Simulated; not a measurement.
# Geometry relaxation, with input and output: ScF3

System: ScF3 (Pm-3m, 4 atoms in the cell).
Method: DFT r2SCAN, scalar-relativistic, plane waves, PAW, no spin polarisation.

The structure derives from an entry of the Crystallography Open Database.

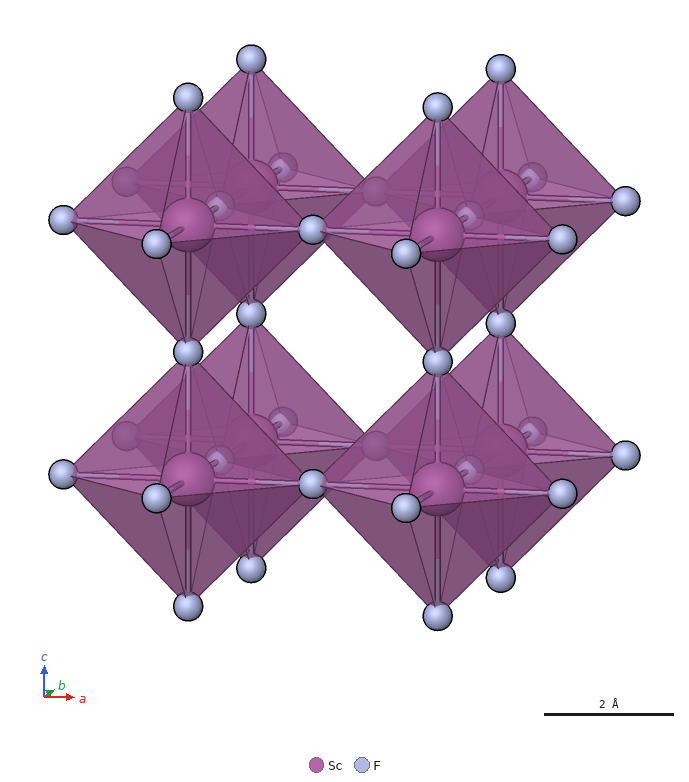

Figure 1. The structure as given in the input (polyhedral view of the cell of the calculation, seen slightly off an axis; polyhedra are completed across the faces of the cell).

### Results in brief

| quantity | value |
| --- | --- |
| outcome | converged |
| space group (tolerance 0.01 Å) | Pm-3m (221) |
| electrons treated | 32 |
| free energy | −4578.2019 eV |
| Fermi energy | 2.586 eV |
| gap on the k-point mesh | 6.98 eV |
| pressure | 0.00 GPa |
| final volume | 65.47 Å³ |
| largest force (length of the vector) at the end | under 0.001 eV/Å |
| final cell | a = 4.030 Å, b = 4.030 Å, c = 4.030 Å, α = 90.00°, β = 90.00°, γ = 90.00° |
| hardware | 2 threads of Intel Xeon @ 2.50GHz (Skylake/Cascade Lake), 189 GiB of memory available, shared host |
| wall time | 20 s (CPU time 31 s) |
| peak memory | 0.48 GiB |

### Input
```yaml
crystal:
  lattice:
    - [4.01245, 0.0, 0.0]
    - [0.0, 4.01245, 0.0]
    - [0.0, 0.0, 4.01245]
  atoms:
    - { symbol: Sc, position: [0.0, 0.0, 0.0] }
    - { symbol: F, position: [0.5, 0.0, 0.0] }
    - { symbol: F, position: [0.0, 0.5, 0.0] }
    - { symbol: F, position: [0.0, 0.0, 0.5] }
basis:
  ecutwfc: 500
kpoints:
  mp_grid: { grid: [6, 6, 6] }
hamiltonian:
  xc: r2scan
scf:
  occupations: { method: gaussian, width: 0.02 }
output:
  forces: true
  stress: true
  eigenvalues: true
  write_density: true
  write_potential: true
  elf: true
  volumetric_format: npy
relax:
  adjacent_minimum: "off"
  f_tol: 0.005
  max_steps: 80
  cell: { stress_tol: 0.05 }
```

Launched with:
```bash
dft run input.yaml --threads 2 --pin off --max-ram 5120MiB --backend cpu --events-out ev --progress --plain --runs-dir out
```

### The program's output
```
Engine: dft, x86_64-unknown-linux-gnu
Pseudopotentials: kind: paw
Pseudopotential: Sc, paw, valence charge 11, recommended cutoff 500 eV (meta_gga), Sc.paw
Pseudopotential: F, paw, valence charge 7, recommended cutoff 500 eV (meta_gga), F.paw
Functional definition: r2SCAN
  parameter k0 = 0.174
  parameter k1 = 0.065
  parameter a1 = 4.9479
  exchange = r2scan_x(k0 = k0, k1 = k1, a1 = a1)
  correlation = r2scan_c
Crystal: 4 atoms, lattice volume = 64.599 Å³
Basis set: ecut = 500 eV, 1647 PW (Γ), exchange–correlation on 120×120×120 points (64 copies of the dense FFT grid, shifted against one another)
Bands: 20, of which v1, the nominal top of the filled ones, is band 16 counted from 1 (15 counted from 0)
Symmetry: 48 space group operations
Space group: Pm-3m (ITA 221), of the structure as read, at distance tolerance 4.0e-5 Å
k-points: 20 of 216
Non-local potential: Sc, projectors of the file, l = 0: 3, l = 1: 2, l = 2: 3, l = 3: 1
Non-local potential: F, projectors of the file, l = 0: 2, l = 1: 2, l = 2: 1
PAW form: soft (Blöchl's): semilocal exchange-correlation on the pseudo side does not see the compensation charge
PAW frozen core: Sc, regenerated for the run's functional (the file was generated under x = pbe(κ = 0.804, μ = 0.2195149727645171), c = pbe(β = 0.06672455060314922))
PAW frozen core: F, regenerated for the run's functional (the file was generated under x = pbe(κ = 0.804, μ = 0.2195149727645171), c = pbe(β = 0.06672455060314922))
PAW one-centre angular grid: Sc, 590 points (default); XC on 160 Gauss nodes
PAW one-centre angular grid: F, 302 points (default); XC on 160 Gauss nodes
Initial density: superposition of atomic densities (neutral atoms: chi_scale 0, normalization atom), corrected by the library's trained network
Initial wavefunctions: pseudopotential atomic-orbital guess
Functional: x = r2scan, c = r2scan; τ floored in thin density (d = 2e-4 eV/Å³)
SCF iter   1: F=—  HF=-4578.158365 eV  |F-HF|=—  |Δ(HF+E_count)|=         —  Δρ=1.30e-2  dr2=1.09e-1  dr2_τ=1.21e-1  ethr=1.77e-3  ⟨swp⟩=6.3  Hψ=1761  notcnv=0
preconditioner: auto → Resta (q_TF=auto, 2.427 Å⁻¹)  ε∞=2.8  [insulator: Δε(μ)=7.585 eV  Ē_g=18.724 eV  σ=0.020 eV  W_gap=1.00  n_scr=18 (ndim 8)  ℏωp=25.3 eV  f_vac=0.293  D(μ)=0.00/eV (n_scr^D=0)  ε∞_Penn≈2.8]
SCF iter   2: F=—  HF=-4578.199206 eV  |F-HF|=—  |Δ(HF+E_count)|=   4.08e-2  Δρ=5.29e-3  dr2=6.05e-3  dr2_τ=2.66e-3  ethr=3.42e-4  ⟨swp⟩=2.1  Hψ=868  notcnv=0
SCF iter   3: F=—  HF=-4578.198507 eV  |F-HF|=—  |Δ(HF+E_count)|=   7.00e-4  Δρ=2.05e-3  dr2=1.44e-3  dr2_τ=2.37e-4  ethr=1.89e-5  ⟨swp⟩=3.0  Hψ=784  notcnv=0
SCF iter   4: F=—  HF=-4578.198309 eV  |F-HF|=—  |Δ(HF+E_count)|=   1.97e-4  Δρ=3.37e-4  dr2=2.96e-5  dr2_τ=1.02e-5  ethr=4.51e-6  ⟨swp⟩=2.4  Hψ=741  notcnv=0
SCF iter   5: F=—  HF=-4578.198330 eV  |F-HF|=—  |Δ(HF+E_count)|=   2.04e-5  Δρ=4.04e-5  dr2=8.58e-7  dr2_τ=1.49e-7  ethr=9.26e-8  ⟨swp⟩=2.2  Hψ=693  notcnv=0
SCF iter   6: F=-4578.198332 eV  HF=-4578.198332 eV  |F-HF|=1.70e-7  |Δ(HF+E_count)|=   2.22e-6  Δρ=8.66e-6  dr2=5.14e-8  dr2_τ=4.25e-9  ethr=3.13e-10  ⟨swp⟩=8.9  Hψ=2684  notcnv=0
SCF 1 converged in 6 iterations: F = -4578.198332 eV  dr2 = 5.14e-8
  greatest PAW one-centre occupation: 0.998 electrons in one spin orbital (limit 2), on the Sc atom at site 0 (counted from 0), in its partial waves of l = 0
relax step   1: F+E_penalty+E_count = -4578.19833199 eV  Δ(F+E_penalty+E_count) = +0.000e0 eV  max|allowed force component| = 9.392e-30 eV/Å  Δτ_max = 0.0000 Å  P = +1.354 GPa  Ω = 64.599 Å³  (6 SCF iters, dr2 threshold 1.00e-7 eV, accepted)
Crystal: 4 atoms, lattice volume = 65.188 Å³
Initial density: handed on by an earlier stage of this run
Initial wavefunctions: those handed on with the density
iter 1 solved again at ethr=2.21e-6 eV; its pass at ethr=3.10e-3 eV (dr2=7.07e-4 eV) is discarded
SCF iter   1: F=—  HF=-4578.198637 eV  |F-HF|=—  |Δ(HF+E_count)|=         —  Δρ=6.98e-4  dr2=5.90e-4  dr2_τ=2.42e-3  ethr=2.21e-6  ⟨swp⟩=2.0  Hψ=2329  notcnv=0
preconditioner: auto → Resta (q_TF=auto, 2.423 Å⁻¹)  ε∞=2.9  [insulator: Δε(μ)=7.036 eV  Ē_g=18.290 eV  σ=0.020 eV  W_gap=1.00  n_scr=18 (ndim 8)  ℏωp=25.2 eV  f_vac=0.306  D(μ)=0.00/eV (n_scr^D=0)  ε∞_Penn≈2.9]
SCF iter   2: F=—  HF=-4578.201184 eV  |F-HF|=—  |Δ(HF+E_count)|=   2.55e-3  Δρ=3.95e-4  dr2=1.68e-4  dr2_τ=5.16e-6  ethr=1.84e-6  ⟨swp⟩=2.0  Hψ=720  notcnv=0
SCF iter   3: F=—  HF=-4578.201148 eV  |F-HF|=—  |Δ(HF+E_count)|=   3.61e-5  Δρ=2.70e-4  dr2=3.43e-5  dr2_τ=3.42e-6  ethr=5.25e-7  ⟨swp⟩=2.0  Hψ=639  notcnv=0
SCF iter   4: F=—  HF=-4578.201146 eV  |F-HF|=—  |Δ(HF+E_count)|=   2.21e-6  Δρ=5.82e-5  dr2=4.10e-6  dr2_τ=2.63e-7  ethr=1.07e-7  ⟨swp⟩=2.3  Hψ=604  notcnv=0
SCF iter   5: F=-4578.201152 eV  HF=-4578.201151 eV  |F-HF|=8.06e-7  |Δ(HF+E_count)|=   4.76e-6  Δρ=1.46e-5  dr2=2.05e-7  dr2_τ=7.74e-9  ethr=1.25e-9  ⟨swp⟩=5.7  Hψ=2517  notcnv=0
SCF 2 converged in 5 iterations: F = -4578.201152 eV  dr2 = 2.05e-7
relax step   2: F+E_penalty+E_count = -4578.20115174 eV  Δ(F+E_penalty+E_count) = -2.820e-3 eV  max|allowed force component| = 7.912e-30 eV/Å  Δτ_max = 0.0000 Å  P = +0.431 GPa  Ω = 65.188 Å³  energy of the carried Pulay correction = -4.447e-4 eV  (5 SCF iters, dr2 threshold 4.00e-7 eV, accepted)
Crystal: 4 atoms, lattice volume = 65.466 Å³
iter 1 solved again at ethr=4.96e-7 eV; its pass at ethr=3.10e-3 eV (dr2=1.59e-4 eV) is discarded
SCF iter   1: F=—  HF=-4578.200779 eV  |F-HF|=—  |Δ(HF+E_count)|=         —  Δρ=3.24e-4  dr2=1.33e-4  dr2_τ=5.31e-4  ethr=4.96e-7  ⟨swp⟩=2.0  Hψ=2335  notcnv=0
preconditioner: auto → Resta (q_TF=auto, 2.421 Å⁻¹)  ε∞=2.9  [insulator: Δε(μ)=6.997 eV  Ē_g=18.247 eV  σ=0.020 eV  W_gap=1.00  n_scr=18 (ndim 8)  ℏωp=25.1 eV  f_vac=0.306  D(μ)=0.00/eV (n_scr^D=0)  ε∞_Penn≈2.9]
SCF iter   2: F=—  HF=-4578.201332 eV  |F-HF|=—  |Δ(HF+E_count)|=   5.52e-4  Δρ=1.80e-4  dr2=3.82e-5  dr2_τ=1.08e-6  ethr=4.15e-7  ⟨swp⟩=2.0  Hψ=718  notcnv=0
SCF iter   3: F=—  HF=-4578.201327 eV  |F-HF|=—  |Δ(HF+E_count)|=   4.98e-6  Δρ=1.24e-4  dr2=7.60e-6  dr2_τ=7.24e-7  ethr=1.19e-7  ⟨swp⟩=3.0  Hψ=648  notcnv=0
SCF iter   4: F=—  HF=-4578.201327 eV  |F-HF|=—  |Δ(HF+E_count)|=   2.70e-7  Δρ=2.82e-5  dr2=1.00e-6  dr2_τ=6.28e-8  ethr=2.38e-8  ⟨swp⟩=2.4  Hψ=627  notcnv=0
SCF iter   5: F=-4578.201328 eV  HF=-4578.201328 eV  |F-HF|=2.13e-7  |Δ(HF+E_count)|=   1.41e-6  Δρ=7.24e-6  dr2=4.81e-8  dr2_τ=1.80e-9  ethr=1.25e-9  ⟨swp⟩=8.2  Hψ=2605  notcnv=0
SCF 3 converged in 5 iterations: F = -4578.201328 eV  dr2 = 4.81e-8
relax step   3: F+E_penalty+E_count = -4578.20132847 eV  Δ(F+E_penalty+E_count) = -1.767e-4 eV  max|allowed force component| = 7.175e-30 eV/Å  Δτ_max = 0.0000 Å  P = +0.011 GPa  Ω = 65.466 Å³  energy of the carried Pulay correction = -6.528e-4 eV  (5 SCF iters, dr2 threshold 4.00e-7 eV, accepted)
Initial wavefunctions: pseudopotential atomic-orbital guess (no wavefunctions were taken with the density)
iter 1 solved again at ethr=1.85e-7 eV; its pass at ethr=3.10e-3 eV (dr2=5.92e-5 eV) is discarded
SCF iter   1: F=—  HF=-4578.201908 eV  |F-HF|=—  |Δ(HF+E_count)|=         —  Δρ=5.06e-5  dr2=2.14e-7  dr2_τ=6.32e-7  ethr=1.85e-7  ⟨swp⟩=3.0  Hψ=2677  notcnv=0
preconditioner: auto → Resta (q_TF=auto, 2.421 Å⁻¹)  ε∞=2.9  [insulator: Δε(μ)=6.983 eV  Ē_g=18.239 eV  σ=0.020 eV  W_gap=1.00  n_scr=18 (ndim 8)  ℏωp=25.1 eV  f_vac=0.304  D(μ)=0.00/eV (n_scr^D=0)  ε∞_Penn≈2.9]
SCF iter   2: F=—  HF=-4578.201905 eV  |F-HF|=—  |Δ(HF+E_count)|=   2.59e-6  Δρ=2.58e-5  dr2=7.07e-8  dr2_τ=7.48e-8  ethr=6.68e-10  ⟨swp⟩=2.4  Hψ=649  notcnv=0
SCF iter   3: F=—  HF=-4578.201906 eV  |F-HF|=—  |Δ(HF+E_count)|=   1.84e-7  Δρ=7.51e-6  dr2=2.08e-8  dr2_τ=4.00e-9  ethr=2.21e-10  ⟨swp⟩=2.0  Hψ=612  notcnv=0
SCF iter   4: F=—  HF=-4578.201906 eV  |F-HF|=—  |Δ(HF+E_count)|=   1.28e-8  Δρ=1.12e-6  dr2=1.62e-9  dr2_τ=4.44e-11  ethr=6.50e-11  ⟨swp⟩=2.1  Hψ=586  notcnv=0
SCF iter   5: F=—  HF=-4578.201906 eV  |F-HF|=—  |Δ(HF+E_count)|=   8.80e-9  Δρ=4.59e-7  dr2=1.48e-10  dr2_τ=1.43e-11  ethr=5.06e-12  ⟨swp⟩=2.1  Hψ=595  notcnv=0
SCF iter   6: F=-4578.201906 eV  HF=-4578.201906 eV  |F-HF|=9.09e-13  |Δ(HF+E_count)|=  4.75e-10  Δρ=4.89e-8  dr2=1.04e-12  dr2_τ=3.09e-13  ethr=1.00e-12  ⟨swp⟩=5.2  Hψ=1662  notcnv=0
SCF 4 converged in 6 iterations: F = -4578.201906 eV  dr2 = 1.04e-12
relax step   4: F+E_penalty+E_count = -4578.20190557 eV  Δ(F+E_penalty+E_count) = -5.771e-4 eV  max|allowed force component| = 2.362e-30 eV/Å  Δτ_max = 0.0000 Å  P = +0.004 GPa  Ω = 65.466 Å³  stress off target by 4.27e-3 GPa  SCF on the basis re-selected at this cell (its energy is not comparable with the rows above)  (6 SCF iters)
```

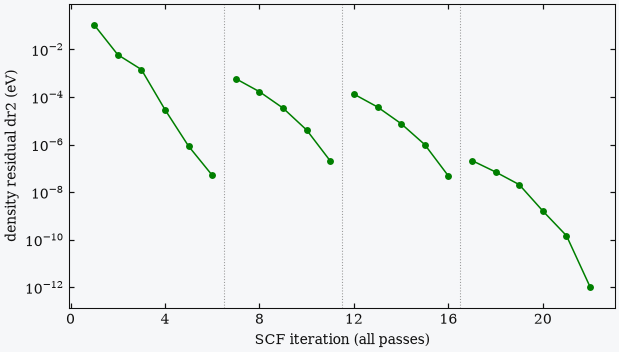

Figure 2. Convergence of the self-consistent field: density residual dr2 against the SCF iteration. The dotted lines part the SCF passes of the relaxation: geometry steps, rejected trials and re-solves on a re-selected basis. The passes take 6, 5, 5 and 6 iterations.

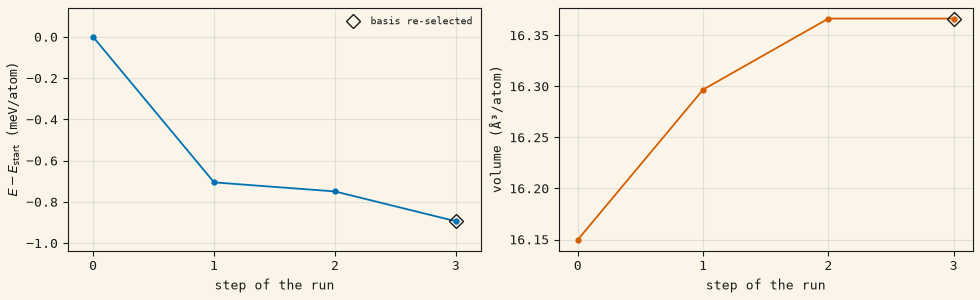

Figure 3. Progress of the relaxation, step by step (the first geometry is step 0 here and step 1 in the log). Over 2 geometry steps the energy falls by 0.7 meV per atom. All forces vanish by symmetry, so only the cell relaxes. The pressure goes from 1.35 to 0.00 GPa. No atom moves by more than 0.005 Å relative to the cell. The volume changes by +1.3 %, with a = b = c 4.012 → 4.030 Å (+0.4 %). Among the contacts that change: Sc1–F2 2.006 → 2.015 Å. The space group stays Pm-3m (No. 221). A last SCF at the same geometry on a re-selected plane-wave basis shifts the energy by −0.1 meV per atom. (Atoms are counted from 1 in the order of the input.)

```
basis re-selected at this cell: Δ(F+E_penalty+E_count) = -5.771e-4 eV, ΔP = -0.007 GPa vs the last step (what re-selecting the basis moved, of the pressure what is left beyond the Pulay correction that the steps carried, after the strain that the cell walked since its last selection, with what the two solves' SCF thresholds leave and, on support functions, any second-order correction that the steps lacked; it is no measure of the basis error at this ecutwfc). This SCF's stress stands 4.27e-3 GPa from its target on what of the cell is left free (relax.cell.stress_tol is 5.00e-2 GPa) and its largest allowed force component is 2.36e-30 eV/Å (relax.f_tol is 5.00e-3 eV/Å): within both
SCF converged after 6 iterations
Free energy (F): -4578.201906 eV
Harris-Foulkes:  -4578.201906 eV  (|F-HF|=9.09e-13)
Internal energy: -4578.201906 eV  (E = F + TS)
E sigma→0 (E₀):  -4578.201906 eV
Fermi energy:    2.586286 eV
--- Per-component energies (eV) ---
  E_band       = -425.398616
  E_kinetic    = 886.577565
  E_local      = -3385.766987  (includes V_loc(G=0)·N_el)
  E_nonlocal   = 293.668586
  E_hartree    = 1282.096401
  E_xc         = -339.746415
  E_vxc        = -493.388724  (∫ρ·V_xc dr)
  E_paw        = -1571.196183  (= ΣΔE_a)
  E_vpaw       = -326.303305  (= ΣTr[D̂ρ^β])
  E_aug_tail   = 0.003330  (compensation charges beyond the density's cutoff)
  E_vtau       = 35.618089  (kinetic-family band-sum trace: ∫τ·v_τ [+ j·A + Jᵃ·Aᵃ] dr)
  E_ewald      = -1743.505536
  E_core_change = -0.332666  (= ΣΔE_core)
  E_smearing   = -0.000000  (= −TS)
  E_closure    = -0.000000  (closes the sum)
  Σ components = -4578.201906   (vs F -4578.201906, Δ=0.00e0)
--- Forces (eV/Å), atoms counted from 1 ---
  atom   1  Sc     0.00000000     0.00000000     0.00000000
  atom   2  F      0.00000000     0.00000000     0.00000000
  atom   3  F     -0.00000000     0.00000000    -0.00000000
  atom   4  F     -0.00000000    -0.00000000     0.00000000
  max |Σ_I F_I| component: 3.17e-30 eV/Å
--- Stress (GPa, compression-positive) ---
        0.004269       0.000000      -0.000000
        0.000000       0.004269       0.000000
       -0.000000       0.000000       0.004269
  P = ⅓ Tr σ = 0.0043 GPa (0.043 kbar)
--- Band table (eV; the first three rows and the last of 20) ---
  k-point 0: bands = ["-48.5779", "-26.2355", "-26.2355", "-26.2355", "-22.0641", "-21.8165", "-21.8165", "-2.6057", "-2.6057", "-2.6057", "-1.4749", "-1.4749", "-1.4749", "-1.4247", "-1.4247", "-1.4247", "6.0778", "6.0778", "6.0778", "7.6936"]
  k-point 1: bands = ["-48.5769", "-26.3682", "-26.2345", "-26.2345", "-22.0098", "-21.8154", "-21.6367", "-2.8742", "-2.5733", "-2.5733", "-1.6875", "-1.5799", "-1.5799", "-1.5034", "-1.4389", "-1.4389", "6.0869", "6.2872", "6.2872", "7.7221"]
  k-point 2: bands = ["-48.5746", "-26.6038", "-26.2325", "-26.2325", "-21.9821", "-21.8132", "-21.2178", "-3.5305", "-2.4805", "-2.4805", "-1.9944", "-1.8372", "-1.8372", "-1.5597", "-1.4373", "-1.4373", "6.1055", "6.7060", "6.7060", "7.7346"]
  k-point 19: bands = ["-48.5645", "-26.7000", "-26.7000", "-26.7000", "-20.9993", "-20.9993", "-20.9993", "-3.9196", "-3.8270", "-3.8270", "-3.0680", "-3.0680", "-3.0680", "-0.9052", "-0.9052", "-0.9052", "7.6023", "7.6023", "7.6023", "10.5012"]
--- Relaxed structure (3 steps of the walk, 3 accepted, 1 SCFs on fresh bases) ---
  F+E_penalty+E_count = -4578.20190557 eV   max|allowed force component| = 2.362e-30 eV/Å   (the final SCF, on the basis selected at the relaxed cell)
  cell:  # Å, volume = 65.4659 Å³
    - [4.030309550329533, 2.8876410559399765e-34, 3.209883240645393e-35]
    - [1.9246760837463588e-34, 4.030309550329533, 0.0]
    - [3.209883240645393e-35, 0.0, 4.030309550329533]
  atoms:
    - { symbol: Sc, position: [-2.9296174253714418e-39, 7.324043621691709e-40, 1.2206739334623062e-39] }
    - { symbol: F, position: [0.5, 3.662021814485813e-39, 2.441347872377093e-40] }
    - { symbol: F, position: [4.882695735779042e-39, 0.5, 2.44134787238145e-40] }
    - { symbol: F, position: [4.882695733052822e-39, -2.3681074336180083e-38, 0.5] }
```

### Trajectory as extended XYZ (Å, eV, eV/Å), 4 frames, from step=1 to step=4
```
4
Lattice="4.0125 0.0000 0.0000 0.0000 4.0125 0.0000 0.0000 0.0000 4.0125" Properties=species:S:1:pos:R:3:forces:R:3 step=1 energy=-4578.19833 pressure_GPa=1.35
Sc    0.0000    0.0000    0.0000    0.0000   0.0000   0.0000
F     2.0062    0.0000    0.0000    0.0000   0.0000   0.0000
F     0.0000    2.0062    0.0000    0.0000   0.0000   0.0000
F     0.0000    0.0000    2.0062    0.0000   0.0000   0.0000
4
Lattice="4.0246 0.0000 0.0000 0.0000 4.0246 0.0000 0.0000 0.0000 4.0246" Properties=species:S:1:pos:R:3:forces:R:3 step=2 energy=-4578.20115 pressure_GPa=0.43
Sc    0.0000    0.0000    0.0000    0.0000   0.0000   0.0000
F     2.0123    0.0000    0.0000    0.0000   0.0000   0.0000
F     0.0000    2.0123    0.0000    0.0000   0.0000   0.0000
F     0.0000    0.0000    2.0123    0.0000   0.0000   0.0000
4
Lattice="4.0303 0.0000 0.0000 0.0000 4.0303 0.0000 0.0000 0.0000 4.0303" Properties=species:S:1:pos:R:3:forces:R:3 step=3 energy=-4578.20133 pressure_GPa=0.01
Sc    0.0000    0.0000    0.0000    0.0000   0.0000   0.0000
F     2.0152    0.0000    0.0000    0.0000   0.0000   0.0000
F     0.0000    2.0152    0.0000    0.0000   0.0000   0.0000
F     0.0000    0.0000    2.0152    0.0000   0.0000   0.0000
4
Lattice="4.0303 0.0000 0.0000 0.0000 4.0303 0.0000 0.0000 0.0000 4.0303" Properties=species:S:1:pos:R:3:forces:R:3 step=4 energy=-4578.20191 pressure_GPa=0.00
Sc    0.0000    0.0000    0.0000    0.0000   0.0000   0.0000
F     2.0152    0.0000    0.0000    0.0000   0.0000   0.0000
F     0.0000    2.0152    0.0000    0.0000   0.0000   0.0000
F     0.0000    0.0000    2.0152    0.0000   0.0000   0.0000
```

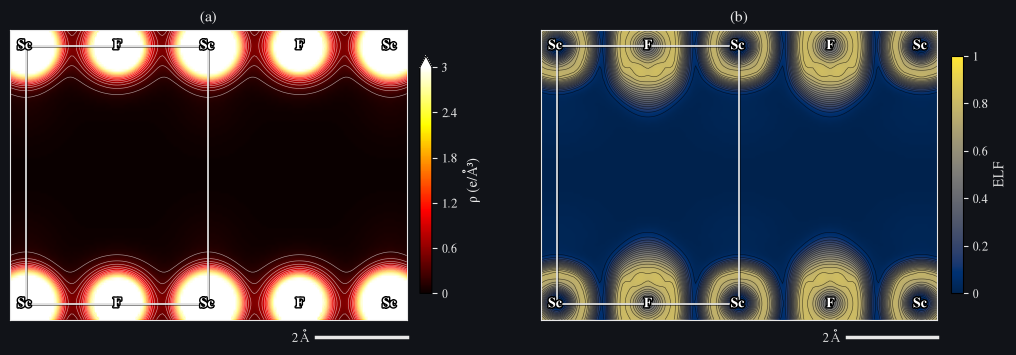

Figure 4. (a) valence charge density (pseudo); (b) ELF on the (110) plane of the conventional cell. Atoms in the plane: Sc and F. Sc–F (2.02 Å): ρ at the midpoint is about 0.52 e/Å³; the ELF peaks at about 0.80 in the valence shell of F, 0.6 Å from its nucleus, and drops to about 0.10 between the two atoms. The density dies away to nearly zero in the voids. The strong features right at Sc lie inside the PAW spheres (semicore, d or f shells) and say nothing about bonding. The fields are those of the smooth PAW valence density.
